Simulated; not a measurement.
# W4O: geometry relaxation (part 1 of 2)

W4O (slab, 5 atoms in the cell), computed with DFT PBE, scalar-relativistic, plane waves, PAW, PAW set soft_1, no spin polarisation.

The structure derives from an entry of the Crystallography Open Database. The input holds or restrains some coordinates. Forces given for the steps count only the free coordinates.

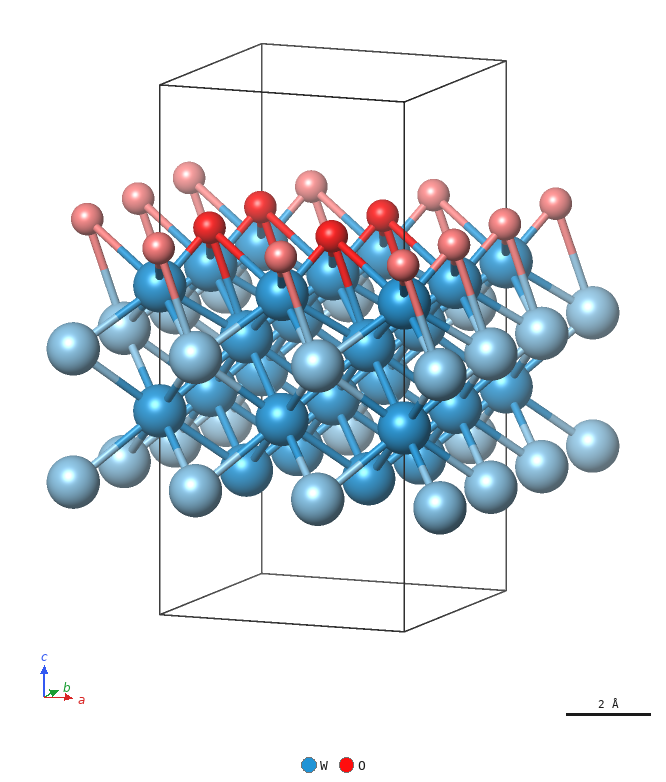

**Figure 1.** The input geometry (ball-and-stick view of the 2 × 2 repeat of the cell, with the vacuum cut short, seen slightly off an axis; neighbours outside the cell are drawn fainter). An atom can appear more than once, as a periodic image.

## Input
```yaml
crystal:
  lattice:
    - [3.1836991688, 0.0, 0.0]
    - [0.0, 3.1836991688, 0.0]
    - [0.0, 0.0, 20.1425775749]
  atoms:
    - { symbol: W, position: [0.5, 0.5, 0.1985843165] }
    - { symbol: W, position: [0.0, 0.0, 0.2776134069] }
    - { symbol: W, position: [0.5, 0.5, 0.35994518] }
    - { symbol: W, position: [0.0, 0.0, 0.4290700901] }
    - { symbol: O, position: [0.25, 0.375, 0.4926170714] }
basis:
  ecutwfc: 420
kpoints:
  mp_grid: { grid: [8, 8, 1] }
hamiltonian:
  xc: pbe
  pseudopotentials: { kind: paw, paw: { folder: soft_1 } }
scf:
  occupations: { method: gaussian, width: 0.1 }
output:
  forces: true
  eigenvalues: true
  write_density: true
  write_potential: true
  elf: true
  volumetric_format: npy
relax:
  adjacent_minimum: "off"
  f_tol: 0.025
  max_steps: 16
  constraints: [{ sites: [0, 1, 2, 3] }, { sites: [4], fix: xy }]
efield:
  axis: 3
  dipole_correction: true
  ramp_width: 0.04
```

Launch command:
```bash
dft run input.yaml --threads 1 --pin off --max-ram 3072MiB --backend cpu --events-out ev --progress --plain --runs-dir out
```

## The program's output
```
Engine: dft, aarch64-unknown-linux-gnu
Pseudopotentials: kind: paw
Pseudopotential: W, paw, valence charge 14, recommended cutoff 420 eV (normal), [file]
Pseudopotential: O, paw, valence charge 6, recommended cutoff 420 eV (normal), [file]
Functional definition: PBE
  parameter kappa = 0.804
  parameter beta = 0.06672455060314922
  exchange = pbe_x(kappa = kappa, mu = beta*pi^2/3)
  correlation = pbe_c(beta = beta)
Crystal: 5 atoms, lattice volume = 204.164 Å³
Basis set: ecut = 420 eV, 4027 PW (Γ), exchange–correlation on 48×48×270 points (8 copies of the dense FFT grid, shifted against one another)
Bands: 38, of which v1, the nominal top of the filled ones, is band 31 counted from 1 (30 counted from 0)
Symmetry: 1 space group operations
Space group: P1 (ITA 1), of the structure as read, at distance tolerance 5.9e-5 Å
k-points: 34 of 64 (time reversal used)
Non-local potential: W, projectors of the file, l = 0: 3, l = 1: 2, l = 2: 2, l = 3: 1
Non-local potential: O, projectors of the file, l = 0: 2, l = 1: 2, l = 2: 1
PAW form: soft (Blöchl's): semilocal exchange-correlation on the pseudo side does not see the compensation charge
PAW one-centre angular grid: W, 590 points (default); XC on 64 Gauss nodes
PAW one-centre angular grid: O, 110 points (default); XC on 64 Gauss nodes
Initial density: superposition of atomic densities (neutral atoms: chi_scale 0, normalization atom)
Initial wavefunctions: pseudopotential atomic-orbital guess
Functional: x = pbe(κ = 0.804, μ = 0.2195149727645171), c = pbe(β = 0.06672455060314922)
SCF iter   1: F=—  HF=-42109.913685 eV  |F-HF|=—  |Δ(HF+E_count)|=         —  Δρ=7.05e-2  dr2=3.82e1  ethr=3.10e-3  p=-0.000 e·Å  D=-1.65e-7 V/Å  ΔV_dip=0.00 eV  dr2_dipole=1.19e1  V_vac-E_F(+/−)=6.98/6.98 eV  ⟨swp⟩=8.3  Hψ=6188  notcnv=0
efield: sawtooth ramp at fractional position 0.8256 (placed from the atoms, in the widest stretch of the axis that holds none; the zero of the levels goes with the place), width 0.0400; the density the first Hamiltonian is built on has a dipole p = -0.000 e·Å; the dipole correction subtracts the counter field D = -1.65e-7 V/Å, which shifts the + side's vacuum level by +0.00 eV against the − side's; the planar-averaged density in the ramp window peaks in size at 3.8e-7 e/Å³
preconditioner: auto → LDOS  [metal: Δε(μ)=0.038 eV  Ē_g=6.475 eV  σ=0.100 eV  W_gap=0.21  n_scr=42 (ndim 8)  ℏωp=14.2 eV  f_vac=0.550  D(μ)=3.10/eV (n_scr^D=10)  β→1.0]
SCF iter   2: F=—  HF=-42109.818627 eV  |F-HF|=—  |Δ(HF+E_count)|=   9.51e-2  Δρ=9.96e-2  dr2=5.55e1  ethr=3.10e-3  p=-0.235 e·Å  D=-2.08e-1 V/Å  ΔV_dip=4.19 eV  dr2_dipole=2.05e1  V_vac-E_F(+/−)=6.36/2.17 eV  ⟨swp⟩=4.0  Hψ=3649  notcnv=0  defer=59
SCF iter   3: F=—  HF=-42106.206785 eV  |F-HF|=—  |Δ(HF+E_count)|=    3.61e0  Δρ=9.29e-3  dr2=4.95e-1  ethr=3.10e-3  p=-0.095 e·Å  D=-8.40e-2 V/Å  ΔV_dip=1.69 eV  dr2_dipole=2.42e-1  V_vac-E_F(+/−)=6.47/4.78 eV  ⟨swp⟩=3.6  Hψ=3262  notcnv=0  defer=59
SCF iter   4: F=—  HF=-42106.174737 eV  |F-HF|=—  |Δ(HF+E_count)|=   3.20e-2  Δρ=3.44e-3  dr2=4.03e-2  ethr=7.98e-4  p=-0.123 e·Å  D=-1.09e-1 V/Å  ΔV_dip=2.19 eV  dr2_dipole=8.00e-3  V_vac-E_F(+/−)=6.60/4.41 eV  ⟨swp⟩=2.2  Hψ=1777  notcnv=0  defer=63
SCF iter   5: F=—  HF=-42106.175907 eV  |F-HF|=—  |Δ(HF+E_count)|=   1.17e-3  Δρ=9.76e-4  dr2=5.43e-3  ethr=6.51e-5  p=-0.135 e·Å  D=-1.20e-1 V/Å  ΔV_dip=2.41 eV  dr2_dipole=1.91e-7  V_vac-E_F(+/−)=6.67/4.26 eV  ⟨swp⟩=2.1  Hψ=1707  notcnv=0  defer=63
SCF iter   6: F=—  HF=-42106.176764 eV  |F-HF|=—  |Δ(HF+E_count)|=   8.57e-4  Δρ=4.59e-4  dr2=1.00e-3  ethr=8.76e-6  p=-0.140 e·Å  D=-1.24e-1 V/Å  ΔV_dip=2.49 eV  dr2_dipole=1.04e-4  V_vac-E_F(+/−)=6.71/4.22 eV  ⟨swp⟩=2.6  Hψ=2087  notcnv=0  defer=63
SCF iter   7: F=—  HF=-42106.176751 eV  |F-HF|=—  |Δ(HF+E_count)|=   1.22e-5  Δρ=1.48e-4  dr2=1.32e-4  ethr=1.62e-6  p=-0.142 e·Å  D=-1.26e-1 V/Å  ΔV_dip=2.54 eV  dr2_dipole=4.81e-5  V_vac-E_F(+/−)=6.73/4.19 eV  ⟨swp⟩=2.2  Hψ=1777  notcnv=0  defer=63
SCF iter   8: F=—  HF=-42106.176738 eV  |F-HF|=—  |Δ(HF+E_count)|=   1.34e-5  Δρ=6.16e-5  dr2=2.60e-5  ethr=2.13e-7  p=-0.143 e·Å  D=-1.27e-1 V/Å  ΔV_dip=2.56 eV  dr2_dipole=1.25e-5  V_vac-E_F(+/−)=6.73/4.18 eV  ⟨swp⟩=2.6  Hψ=2241  notcnv=0  defer=63
SCF iter   9: F=-42106.176737 eV  HF=-42106.176739 eV  |F-HF|=1.79e-6  |Δ(HF+E_count)|=   7.88e-7  Δρ=2.04e-5  dr2=2.08e-6  ethr=2.52e-8  p=-0.144 e·Å  D=-1.27e-1 V/Å  ΔV_dip=2.57 eV  dr2_dipole=8.58e-7  V_vac-E_F(+/−)=6.74/4.17 eV  ⟨swp⟩=22.2  Hψ=13749  notcnv=0
SCF 1 converged in 9 iterations: F = -42106.176737 eV  dr2 = 2.08e-6
  greatest PAW one-centre occupation: 0.999 electrons in one spin orbital (limit 2), on the W atom at site 1 (counted from 0), in its partial waves of l = 0
relax step   1: F+E_penalty+E_count = -42106.17673699 eV  Δ(F+E_penalty+E_count) = +0.000e0 eV  max|allowed force component| = 1.548e0 eV/Å  Δτ_max = 0.0000 Å  (9 SCF iters, dr2 threshold 1.56e-5 eV, accepted)
Initial density: handed on by an earlier stage of this run
Initial wavefunctions: those handed on with the density
iter 1 solved again at ethr=2.75e-4 eV; its pass at ethr=3.10e-3 eV (dr2=1.70e-1 eV) is discarded
SCF iter   1: F=—  HF=-42106.286789 eV  |F-HF|=—  |Δ(HF+E_count)|=         —  Δρ=5.62e-3  dr2=1.59e-1  ethr=2.75e-4  p=-0.144 e·Å  D=-1.27e-1 V/Å  ΔV_dip=2.57 eV  dr2_dipole=7.39e-2  V_vac-E_F(+/−)=6.69/4.13 eV  ⟨swp⟩=2.0  Hψ=4579  notcnv=0  defer=64
efield: sawtooth ramp at fractional position 0.8256 (handed on by an earlier solve), width 0.0400; the density the first Hamiltonian is built on has a dipole p = -0.144 e·Å; the dipole correction subtracts the counter field D = -1.27e-1 V/Å, which shifts the + side's vacuum level by +2.57 eV against the − side's; the planar-averaged density in the ramp window peaks in size at 3.6e-6 e/Å³
preconditioner: auto → LDOS  [metal: Δε(μ)=0.007 eV  Ē_g=5.824 eV  σ=0.100 eV  W_gap=0.04  n_scr=42 (ndim 8)  ℏωp=14.2 eV  f_vac=0.561  D(μ)=7.06/eV (n_scr^D=52)  β→1.0]
SCF iter   2: F=—  HF=-42106.264831 eV  |F-HF|=—  |Δ(HF+E_count)|=   2.20e-2  Δρ=2.78e-3  dr2=3.18e-2  ethr=2.56e-4  p=-0.117 e·Å  D=-1.04e-1 V/Å  ΔV_dip=2.09 eV  dr2_dipole=1.11e-2  V_vac-E_F(+/−)=6.24/4.14 eV  ⟨swp⟩=2.0  Hψ=1905  notcnv=0  defer=64
SCF iter   3: F=—  HF=-42106.263673 eV  |F-HF|=—  |Δ(HF+E_count)|=   1.16e-3  Δρ=9.98e-4  dr2=7.33e-3  ethr=5.12e-5  p=-0.115 e·Å  D=-1.02e-1 V/Å  ΔV_dip=2.05 eV  dr2_dipole=3.05e-3  V_vac-E_F(+/−)=6.20/4.15 eV  ⟨swp⟩=2.5  Hψ=1742  notcnv=0  defer=64
SCF iter   4: F=—  HF=-42106.262873 eV  |F-HF|=—  |Δ(HF+E_count)|=   8.00e-4  Δρ=4.55e-4  dr2=6.27e-4  ethr=1.18e-5  p=-0.110 e·Å  D=-9.72e-2 V/Å  ΔV_dip=1.96 eV  dr2_dipole=7.36e-5  V_vac-E_F(+/−)=6.12/4.16 eV  ⟨swp⟩=3.1  Hψ=2379  notcnv=0  defer=64
SCF iter   5: F=—  HF=-42106.262816 eV  |F-HF|=—  |Δ(HF+E_count)|=   5.70e-5  Δρ=1.94e-4  dr2=9.87e-5  ethr=1.61e-7  p=-0.110 e·Å  D=-9.71e-2 V/Å  ΔV_dip=1.96 eV  dr2_dipole=6.63e-6  V_vac-E_F(+/−)=6.12/4.16 eV  ⟨swp⟩=20.9  Hψ=14709  notcnv=0
SCF iter   6: F=-42106.262832 eV  HF=-42106.262839 eV  |F-HF|=6.37e-6  |Δ(HF+E_count)|=   2.24e-5  Δρ=7.03e-5  dr2=1.75e-5  ethr=1.59e-7  p=-0.110 e·Å  D=-9.72e-2 V/Å  ΔV_dip=1.96 eV  dr2_dipole=7.35e-7  V_vac-E_F(+/−)=6.12/4.16 eV  ⟨swp⟩=15.0  Hψ=14036  notcnv=0
SCF 2 converged in 6 iterations: F = -42106.262832 eV  dr2 = 1.75e-5
  Residual-converged pass: ⟨swp⟩=1.0  Hψ=1429  notcnv=0  max |occ|·‖R‖ = 7.0e-9 eV (tolerance 1.0e-8 eV)  dr2=1.75e-5  dr2_onsite=3.17e-7  max |Δocc| = 5.6e-12
relax step   2: F+E_penalty+E_count = -42106.26283219 eV  Δ(F+E_penalty+E_count) = -8.610e-2 eV  max|allowed force component| = 3.138e-2 eV/Å  Δτ_max = 0.1096 Å  (6 SCF iters, dr2 threshold 1.00e-4 eV, accepted)
iter 1 solved again at ethr=2.81e-8 eV; its pass at ethr=3.10e-3 eV (dr2=1.74e-5 eV) is discarded
SCF iter   1: F=—  HF=-42106.262833 eV  |F-HF|=—  |Δ(HF+E_count)|=         —  Δρ=7.02e-5  dr2=1.74e-5  ethr=2.81e-8  p=-0.110 e·Å  D=-9.72e-2 V/Å  ΔV_dip=1.96 eV  dr2_dipole=7.21e-7  V_vac-E_F(+/−)=6.12/4.16 eV  ⟨swp⟩=1.0  Hψ=3400  notcnv=0
efield: sawtooth ramp at fractional position 0.8256 (handed on by an earlier solve), width 0.0400; the density the first Hamiltonian is built on has a dipole p = -0.110 e·Å; the dipole correction subtracts the counter field D = -9.72e-2 V/Å, which shifts the + side's vacuum level by +1.96 eV against the − side's; the planar-averaged density in the ramp window peaks in size at 3.8e-6 e/Å³
preconditioner: auto → LDOS  [metal: Δε(μ)=0.000 eV  Ē_g=5.838 eV  σ=0.100 eV  W_gap=0.00  n_scr=42 (ndim 8)  ℏωp=14.2 eV  f_vac=0.561  D(μ)=7.31/eV (n_scr^D=60)  β→1.0]
SCF iter   2: F=—  HF=-42106.262844 eV  |F-HF|=—  |Δ(HF+E_count)|=   1.12e-5  Δρ=3.92e-5  dr2=5.04e-6  ethr=2.81e-8  p=-0.110 e·Å  D=-9.72e-2 V/Å  ΔV_dip=1.96 eV  dr2_dipole=4.28e-7  V_vac-E_F(+/−)=6.12/4.16 eV  ⟨swp⟩=1.2  Hψ=1247  notcnv=0
SCF iter   3: F=—  HF=-42106.262846 eV  |F-HF|=—  |Δ(HF+E_count)|=   1.69e-6  Δρ=1.93e-5  dr2=1.45e-6  ethr=8.13e-9  p=-0.110 e·Å  D=-9.72e-2 V/Å  ΔV_dip=1.96 eV  dr2_dipole=1.34e-7  V_vac-E_F(+/−)=6.12/4.16 eV  ⟨swp⟩=2.2  Hψ=1937  notcnv=0
SCF iter   4: F=-42106.262846 eV  HF=-42106.262846 eV  |F-HF|=7.01e-8  |Δ(HF+E_count)|=   3.18e-7  Δρ=3.46e-6  dr2=9.33e-8  ethr=1.61e-10  p=-0.110 e·Å  D=-9.72e-2 V/Å  ΔV_dip=1.96 eV  dr2_dipole=3.93e-8  V_vac-E_F(+/−)=6.12/4.16 eV  ⟨swp⟩=11.1  Hψ=11525  notcnv=0
SCF 3 converged in 4 iterations: F = -42106.262846 eV  dr2 = 9.33e-8
relax step   3: F+E_penalty+E_count = -42106.26284633 eV  Δ(F+E_penalty+E_count) = -1.414e-5 eV  max|allowed force component| = 3.261e-2 eV/Å  Δτ_max = 0.0000 Å  (4 SCF iters, accepted)
SCF iter   1: F=—  HF=-42106.262775 eV  |F-HF|=—  |Δ(HF+E_count)|=         —  Δρ=1.09e-4  dr2=7.73e-5  ethr=9.35e-7  p=-0.110 e·Å  D=-9.72e-2 V/Å  ΔV_dip=1.96 eV  dr2_dipole=3.68e-5  V_vac-E_F(+/−)=6.12/4.16 eV  ⟨swp⟩=2.0  Hψ=2280  notcnv=0
efield: sawtooth ramp at fractional position 0.8256 (handed on by an earlier solve), width 0.0400; the density the first Hamiltonian is built on has a dipole p = -0.110 e·Å; the dipole correction subtracts the counter field D = -9.72e-2 V/Å, which shifts the + side's vacuum level by +1.96 eV against the − side's; the planar-averaged density in the ramp window peaks in size at 3.9e-6 e/Å³
preconditioner: auto → LDOS  [metal: Δε(μ)=0.002 eV  Ē_g=5.835 eV  σ=0.100 eV  W_gap=0.01  n_scr=42 (ndim 8)  ℏωp=14.2 eV  f_vac=0.561  D(μ)=7.32/eV (n_scr^D=60)  β→1.0]
SCF iter   2: F=—  HF=-42106.262880 eV  |F-HF|=—  |Δ(HF+E_count)|=   1.05e-4  Δρ=5.87e-5  dr2=1.69e-5  ethr=1.25e-7  p=-0.110 e·Å  D=-9.76e-2 V/Å  ΔV_dip=1.97 eV  dr2_dipole=6.26e-6  V_vac-E_F(+/−)=6.13/4.16 eV  ⟨swp⟩=2.0  Hψ=2057  notcnv=0
SCF iter   3: F=—  HF=-42106.262880 eV  |F-HF|=—  |Δ(HF+E_count)|=   2.09e-7  Δρ=2.11e-5  dr2=4.13e-6  ethr=2.72e-8  p=-0.110 e·Å  D=-9.77e-2 V/Å  ΔV_dip=1.97 eV  dr2_dipole=1.87e-6  V_vac-E_F(+/−)=6.13/4.16 eV  ⟨swp⟩=2.0  Hψ=1705  notcnv=0
SCF iter   4: F=—  HF=-42106.262880 eV  |F-HF|=—  |Δ(HF+E_count)|=   2.38e-7  Δρ=1.09e-5  dr2=2.97e-7  ethr=6.66e-9  p=-0.110 e·Å  D=-9.78e-2 V/Å  ΔV_dip=1.97 eV  dr2_dipole=2.15e-8  V_vac-E_F(+/−)=6.13/4.16 eV  ⟨swp⟩=2.6  Hψ=1832  notcnv=0
SCF iter   5: F=-42106.262880 eV  HF=-42106.262880 eV  |F-HF|=1.08e-7  |Δ(HF+E_count)|=   1.49e-7  Δρ=4.06e-6  dr2=5.40e-8  ethr=1.61e-10  p=-0.110 e·Å  D=-9.78e-2 V/Å  ΔV_dip=1.97 eV  dr2_dipole=3.92e-9  V_vac-E_F(+/−)=6.13/4.16 eV  ⟨swp⟩=15.3  Hψ=11212  notcnv=0
SCF 4 converged in 5 iterations: F = -42106.262880 eV  dr2 = 5.40e-8
relax step   4: F+E_penalty+E_count = -42106.26288033 eV  Δ(F+E_penalty+E_count) = -3.401e-5 eV  max|allowed force component| = 3.280e-4 eV/Å  Δτ_max = 0.0021 Å  (5 SCF iters, accepted)
```

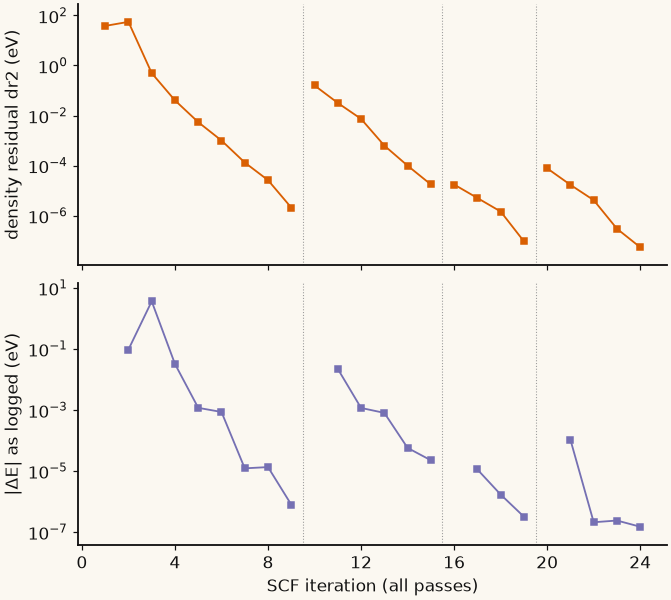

**Figure 2.** Convergence of the self-consistent field: density residual dr2 and size of the energy change against the SCF iteration. The dotted lines part the SCF passes of the relaxation: geometry steps, rejected trials and re-solves on a re-selected basis. The passes take 9, 6, 4 and 5 iterations.

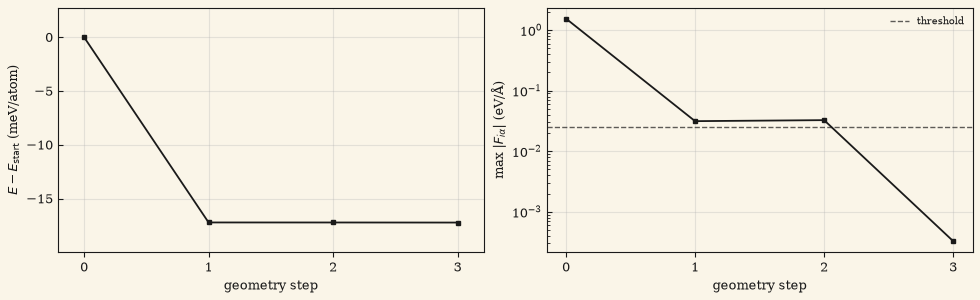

**Figure 3.** Progress of the restrained relaxation, step by step (the first geometry is step 0 here and step 1 in the log).

The PBE relaxation behind this (5 atoms in its input) needed 92 s of wall time on one thread of Arm Neoverse V2, with a peak memory of 0.5 GiB. The host was shared, so the time is rough. The program was a development build.
